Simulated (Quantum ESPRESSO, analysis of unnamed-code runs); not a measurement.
**V_N in AlN (P6_3mc): configuration coordinates (+1/0) (Quantum ESPRESSO)**

How strongly does a change of charge (+1/0) at V_N couple to the lattice of AlN (P6_3mc)? Model: a cell of 32 host atoms with 1 N taken out.

Program: Quantum ESPRESSO 7.5. Level of theory: Quantum ESPRESSO plane-wave DFT, PBE, GBRV 1.5 PBE potentials; two charge states of a defect supercell and the line between their minima. Results are calculated unless marked as measured.

### Step 1. Set-up

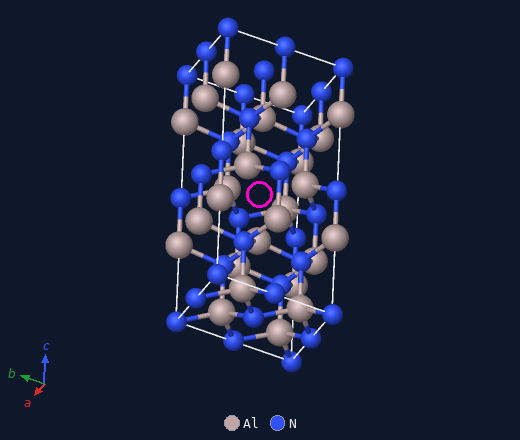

Start, viewed from a free direction; aluminium light grey, nitrogen blue. A ring marks the centre wherever it is empty. Bonds to atoms that aren't drawn are left out. Some periodic images of atoms are drawn too.

The cell holds 31 atoms: 16 Al and 15 N. Cell: a = 6.265 Å, b = 6.265 Å, c = 10.048 Å, α = 90.0°, β = 90.0°, γ = 120.0°. It derives from AlN. Nearest the centre at fractional (0.833, 0.667, 0.440): Al26 at 1.89 Å, Al25 at 1.90 Å, Al10 at 1.90 Å, Al18 at 1.91 Å, N24 at 3.07 Å, N16 at 3.09 Å, N20 at 3.09 Å, N31 at 3.09 Å. The cell carries charge +1.

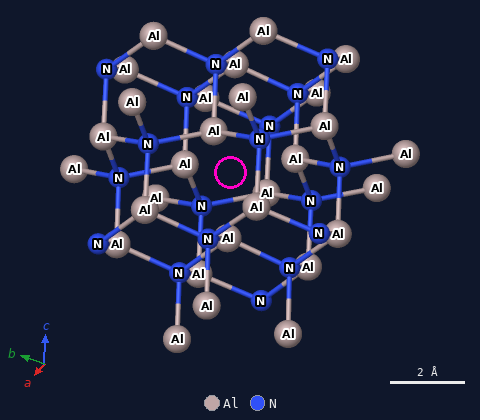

The atoms within 5 Å of the centre. A ring marks the centre wherever it is empty.

The host's cell was relaxed beforehand at this level; the supercell's shortest repeat is 6.3 Å, and it is sampled at the zone centre.

### Step 2. Relaxation at charge +1

Each charge is relaxed from slightly displaced atoms, without symmetry and at a held total moment; a net charge is offset by a uniform background.

The input, pw.in:

```
&CONTROL
  calculation = 'relax'
  prefix = 'pwscf'
  outdir = './tmp'
  pseudo_dir = './pseudo'
  tprnfor = .true.
  disk_io = 'low'
  nstep = 90
  forc_conv_thr = 0.00047
  etot_conv_thr = 0.0001
/
&SYSTEM
  ibrav = 0
  nat = 31
  ntyp = 2
  ecutwfc = 45
  ecutrho = 360
  nbnd = 69
  occupations = 'smearing'
  smearing = 'fd'
  degauss = 0.00073499
  tot_charge = 1
  nosym = .true.
/
&ELECTRONS
  conv_thr = 3d-08
  electron_maxstep = 100
  mixing_beta = 0.5
/
&IONS
  ion_dynamics = 'bfgs'
/
ATOMIC_SPECIES
Al    26.9815 al_pbe_v1.uspp.F.UPF
N     14.0070 n_pbe_v1.2.uspp.F.UPF
CELL_PARAMETERS angstrom
   6.2647226299    0.0000000001    0.0000000000
  -3.1323614149    5.4254089998    0.0000000000
   0.0000000000    0.0000000000   10.0476192050
ATOMIC_POSITIONS crystal
Al     0.3337492616    0.1674926273    0.2492384441
Al     0.1639057379    0.3320762755    0.4981672819
N      0.3353300329    0.1703720499    0.4396174873
N      0.1658581748    0.3346876349    0.1908850913
Al     0.3322994702    0.1640941362    0.7496040323
Al     0.1664732499    0.3296168929    0.9989645316
N      0.3269984870    0.1631013917    0.9376027883
N      0.1643516741    0.3298291389    0.6907572661
Al     0.3334502431    0.6661498442    0.2458904542
Al     0.1653097934    0.8331992411    0.4998168600
N      0.3290092008    0.6653457878    0.4388914757
N      0.1661965872    0.8362664741    0.1891467367
Al     0.3344780330    0.6691117983    0.7487764502
Al     0.1665519142    0.8336387428    0.9997429213
N      0.3305053656    0.6668771751    0.9423808732
N      0.1641502411    0.8357093292    0.6905304805
Al     0.8345627685    0.1721973537    0.2507856727
Al     0.6638981459    0.3335393551    0.5005086367
N      0.8338253671    0.1685547538    0.4402529948
N      0.6702528868    0.3373105170    0.1893436079
Al     0.8331792528    0.1653857268    0.7498376999
Al     0.6630232767    0.3317317002    0.9993548029
N      0.8370684360    0.1698329388    0.9383764153
N      0.6656582744    0.3351218732    0.6873778324
Al     0.8320898518    0.6663976892    0.2515242884
Al     0.6678650113    0.8324286656    0.4990974584
N      0.6681737103    0.8375455411    0.1897133034
Al     0.8330936285    0.6676414922    0.7494674049
Al     0.6646542266    0.8302531972    0.9996305018
N      0.8338832787    0.6698907384    0.9413272879
N      0.6675328159    0.8351812538    0.6898449098
K_POINTS gamma
```

On the command line:

```bash
$ OMP_NUM_THREADS=1 mpirun -n 4 pw.x -in pw.in > pw.out
```

Output:

```text
[shortened: banners, details of potentials and solvers, and blank lines are left out]
     gamma-point specific algorithms are used
     bravais-lattice index     =            0
     lattice parameter (alat)  =      11.8386  a.u.
     unit-cell volume          =    2304.5923 (a.u.)^3
     number of atoms/cell      =           31
     number of atomic types    =            2
     number of electrons       =       122.00
     number of Kohn-Sham states=           69
     kinetic-energy cutoff     =      45.0000  Ry
     charge density cutoff     =     360.0000  Ry
     scf convergence threshold =      3.0E-08
     mixing beta               =       0.5000
     number of iterations used =            8  plain     mixing
     energy convergence thresh.=      1.0E-04
     force convergence thresh. =      4.7E-04
     Exchange-correlation= SLA  PW   PBE  PBE
                           (   1   4   3   4   0   0   0)
     nstep                     =           90
     crystal axes: (cart. coord. in units of alat)
               a(1) = (   1.000000   0.000000   0.000000 )
               a(2) = (  -0.500000   0.866025   0.000000 )
               a(3) = (   0.000000   0.000000   1.603841 )
     PseudoPot. # 1 for Al read from file:
     al_pbe_v1.uspp.F.UPF
     Pseudo is Ultrasoft + core correction, Zval =  3.0
[...]
PseudoPot. # 2 for N  read from file:
     n_pbe_v1.2.uspp.F.UPF
     Pseudo is Ultrasoft + core correction, Zval =  5.0
     atomic species   valence    mass     pseudopotential
     Al                3.00    26.98150     Al( 1.00)
     N                 5.00    14.00700     N ( 1.00)
     No symmetry found
     site n.     atom                  positions (alat units)
         1        Al     tau(   1) = (   0.2500029   0.1450529   0.3997388  )
         2        Al     tau(   2) = (  -0.0021324   0.2875865   0.7989811  )
         3        N      tau(   3) = (   0.2501440   0.1475465   0.7050766  )
         4        N      tau(   4) = (  -0.0014856   0.2898480   0.3061493  )
[...]
number of k points=     1  Fermi-Dirac smearing, width (Ry)=  0.0007
                       cart. coord. in units 2pi/alat
        k(    1) = (   0.0000000   0.0000000   0.0000000), wk =   2.0000000
     Dense  grid:   132967 G-vectors     FFT dimensions: (  72,  72, 120)
     Smooth grid:    46946 G-vectors     FFT dimensions: (  54,  54,  81)
     starting charge     122.9604, renormalised to     122.0000
     Self-consistent Calculation
     iteration #  1     ecut=    45.00 Ry     beta= 0.50
     total energy              =    -408.81765035 Ry
     estimated scf accuracy    <      11.59450405 Ry
     iteration #  2     ecut=    45.00 Ry     beta= 0.50
     total energy              =    -412.16168626 Ry
     estimated scf accuracy    <       1.71547831 Ry
     iteration #  3     ecut=    45.00 Ry     beta= 0.50
     total energy              =    -412.38720582 Ry
     estimated scf accuracy    <       0.17699815 Ry
[...]
[... 103 further cycles ...]
[...]
estimated scf accuracy    <       0.00000020 Ry
     iteration #  4     ecut=    45.00 Ry     beta= 0.50
     total energy              =    -412.46202296 Ry
     estimated scf accuracy    <       0.00000002 Ry
     iteration #  5     ecut=    45.00 Ry     beta= 0.50
     total energy              =    -412.46202296 Ry
     estimated scf accuracy    <          4.8E-09 Ry
     iteration #  6     ecut=    45.00 Ry     beta= 0.50
     End of self-consistent calculation
          k = 0.0000 0.0000 0.0000 (  5877 PWs)   bands (ev):
    -8.1874  -7.3872  -7.3051  -6.3922  -6.3909  -6.2196  -6.0828  -6.0081
    -6.0068  -5.9601  -5.9597  -5.8669  -5.6253  -5.6154  -5.6151   0.8838
     1.1445   1.2614   1.2689   1.2691   1.3826   1.3830   1.3891   1.7255
     1.7263   2.4282   2.8616   2.8627   3.1202   3.4734   3.5085   3.5097
[...]
the Fermi energy is     7.2977 ev
!    total energy              =    -412.46202296 Ry
     estimated scf accuracy    <          2.9E-10 Ry
     smearing contrib. (-TS)   =       0.00000000 Ry
     internal energy E=F+TS    =    -412.46202296 Ry
     The total energy is F=E-TS. E is the sum of the following terms:
     one-electron contribution =     -40.08846042 Ry
     hartree contribution      =      97.30308417 Ry
     xc contribution           =    -151.96763718 Ry
     ewald contribution        =    -317.70900952 Ry
     convergence has been achieved in   6 iterations
     Forces acting on atoms (cartesian axes, Ry/au):
     atom    1 type  1   force =    -0.00003532    0.00005143    0.00019290
     atom    2 type  1   force =     0.00005021   -0.00012916   -0.00037925
     atom    3 type  2   force =     0.00011598    0.00004872   -0.00024519
     atom    4 type  2   force =     0.00009736   -0.00012495   -0.00015414
[...]
Total force =     0.001596     Total SCF correction =     0.000029
     Energy error            =      8.1E-06 Ry
     Gradient error          =      4.8E-04 Ry/Bohr
     number of scf cycles    =  15
     number of bfgs steps    =  14
     energy             old  =    -412.4620148735 Ry
     energy             new  =    -412.4620229632 Ry
     CASE: energy            _new < energy            _old
     new trust radius        =       0.0017725582 bohr
     new conv_thr            =       0.0000000003 Ry
ATOMIC_POSITIONS (crystal)
Al               0.3319308700        0.1679323813        0.2465998265
Al               0.1660252878        0.3338998568        0.5002637432
N                0.3314454244        0.1684653497        0.4410099988
N                0.1660422529        0.3339366389        0.1916584870
[...]
Self-consistent Calculation
     iteration #  1     ecut=    45.00 Ry     beta= 0.50
     total energy              =    -412.46202576 Ry
     estimated scf accuracy    <       0.00000169 Ry
     iteration #  2     ecut=    45.00 Ry     beta= 0.50
     total energy              =    -412.46202597 Ry
     estimated scf accuracy    <       0.00000024 Ry
     iteration #  3     ecut=    45.00 Ry     beta= 0.50
     total energy              =    -412.46202602 Ry
     estimated scf accuracy    <       0.00000009 Ry
     iteration #  4     ecut=    45.00 Ry     beta= 0.50
     total energy              =    -412.46202604 Ry
     estimated scf accuracy    <          4.7E-09 Ry
     iteration #  5     ecut=    45.00 Ry     beta= 0.50
     total energy              =    -412.46202604 Ry
     estimated scf accuracy    <          1.1E-09 Ry
     iteration #  6     ecut=    45.00 Ry     beta= 0.50
     End of self-consistent calculation
          k = 0.0000 0.0000 0.0000 (  5877 PWs)   bands (ev):
    -8.1874  -7.3872  -7.3049  -6.3916  -6.3908  -6.2199  -6.0828  -6.0079
    -6.0071  -5.9600  -5.9597  -5.8668  -5.6255  -5.6156  -5.6156   0.8834
     1.1450   1.2612   1.2690   1.2692   1.3825   1.3826   1.3890   1.7260
     1.7266   2.4284   2.8621   2.8628   3.1200   3.4730   3.5086   3.5093
[...]
the Fermi energy is     7.2973 ev
!    total energy              =    -412.46202604 Ry
     estimated scf accuracy    <          1.0E-10 Ry
     smearing contrib. (-TS)   =       0.00000000 Ry
     internal energy E=F+TS    =    -412.46202604 Ry
     The total energy is F=E-TS. E is the sum of the following terms:
     one-electron contribution =     -40.08627122 Ry
     hartree contribution      =      97.30203646 Ry
     xc contribution           =    -151.96774035 Ry
     ewald contribution        =    -317.71005093 Ry
     convergence has been achieved in   6 iterations
     Forces acting on atoms (cartesian axes, Ry/au):
     atom    1 type  1   force =     0.00005916    0.00007229    0.00003220
     atom    2 type  1   force =     0.00004443   -0.00008220   -0.00026616
     atom    3 type  2   force =     0.00009166   -0.00000908   -0.00013387
     atom    4 type  2   force =     0.00004228   -0.00011009   -0.00003975
[...]
Total force =     0.000915     Total SCF correction =     0.000023
     Energy error            =      3.1E-06 Ry
     Gradient error          =      3.3E-04 Ry/Bohr
     bfgs converged in  16 scf cycles and  15 bfgs steps
     (criteria: energy <  1.0E-04 Ry, force <  4.7E-04 Ry/Bohr)
     End of BFGS Geometry Optimization
     Final energy             =    -412.4620260425 Ry
Begin final coordinates
ATOMIC_POSITIONS (crystal)
Al               0.3319308700        0.1679323813        0.2465998265
Al               0.1660252878        0.3338998568        0.5002637432
N                0.3314454244        0.1684653497        0.4410099988
N                0.1660422529        0.3339366389        0.1916584870
[...]
End final coordinates
   JOB DONE.
```

Elapsed: 62 s, on 4 MPI ranks of Arm Neoverse V1, shared host; peak memory 0.48 GiB; 4.1 min of CPU time.

Relaxation path:

```csv
step,energy less that of the first step (eV)
0,0.0000
1,-0.3612
2,-0.4966
3,-0.5151
4,-0.5311
5,-0.5472
6,-0.5573
7,-0.5623
8,-0.5664
9,-0.5683
10,-0.5696
11,-0.5704
12,-0.5709
13,-0.5712
14,-0.5713
15,-0.5713
```

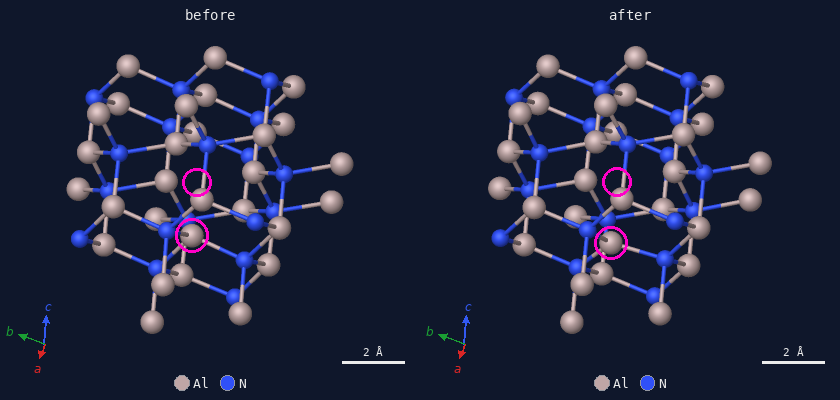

Before and after: the atoms that start within 5 Å of the centre. Al25, which moves most, is ringed if it is among them. A ring with no atom in it marks the empty centre.

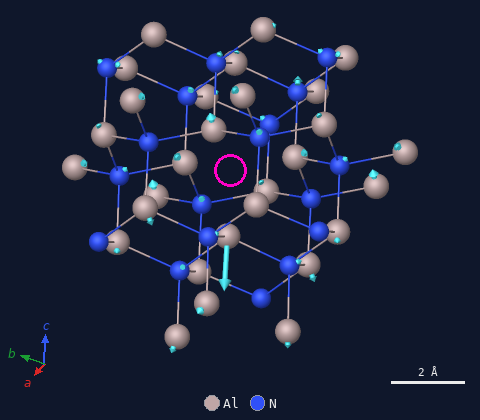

Displacements in the relaxation near the centre, exaggerated; the longest in the cell stands for 0.28 Å. A ring marks the centre wherever it is empty.

The atoms that moved most (Å):

```csv
atom,dx,dy,dz,length
Al25,0.001,0.004,-0.281,0.281
Al26,-0.046,0.025,0.036,0.063
N24,0.006,-0.001,0.057,0.058
N7,0.025,0.021,0.042,0.053
Al29,-0.017,0.028,-0.038,0.050
Al17,0.011,-0.023,-0.042,0.049
Al10,0.032,0.021,0.029,0.048
N30,0.001,-0.014,0.044,0.046
```

The relaxed structure:

```xyz
31
Lattice="6.2647 0.0000 0.0000 -3.1324 5.4254 0.0000 0.0000 0.0000 10.0476" Properties=species:S:1:pos:R:3 pbc="T T T"
Al    1.5534    0.9111    2.4777
Al   -0.0058    1.8115    5.0265
N     1.5487    0.9140    4.4311
N    -0.0058    1.8117    1.9257
Al    1.5533    0.9112    7.5327
Al   -0.0058    1.8122   10.0281
N     1.5630    0.9062    9.4625
N    -0.0058    1.8113    6.9564
Al   -0.0056    3.6119    2.4789
Al   -1.5420    4.5415    5.0506
N    -0.0054    3.6067    4.4317
N    -1.5660    4.5272    1.9141
Al   -0.0057    3.6116    7.5324
Al   -1.5574    4.5327   10.0063
N    -0.0056    3.6235    9.4614
N    -1.5774    4.5210    6.9636
Al    4.6998    0.9109    2.4776
Al    3.1267    1.7768    5.0505
N     4.7047    0.9137    4.4310
N     3.1267    1.8049    1.9140
Al    4.7000    0.9112    7.5330
Al    3.1267    1.7953   10.0067
N     4.6903    0.9059    9.4627
N     3.1267    1.8175    6.9638
Al    3.1268    3.6198    2.2462
Al    1.5310    4.5415    5.0510
N     1.5548    4.5270    1.9138
Al    3.1268    3.6198    7.5475
Al    1.5464    4.5324   10.0063
N     3.1270    3.6202    9.5020
N     1.5660    4.5209    6.9640
```

Levels next to the filling edge at the end (bands from 1, the run's own zero):

```csv
spin,band,energy (eV),filled by count
both,57,6.306,yes
both,58,6.444,yes
both,59,6.622,yes
both,60,6.623,yes
both,61,6.696,yes
both,62,10.635,no
both,63,11.077,no
both,64,11.591,no
both,65,11.592,no
both,66,12.027,no
```

First to last step the energy falls by 0.571 eV; the largest move, 0.28 Å, is that of Al25.

[end of part 1 of 2]

[Logs are printed without paths, hosts, clocks, repeated set-up lines and the standing remarks that a program may print on its own settings, such as how far it seeks lower states.]

[Hosts, paths, dates, database ids (printed as entryN), source tags and the programs' standing remarks are cut or masked in the printed files.]
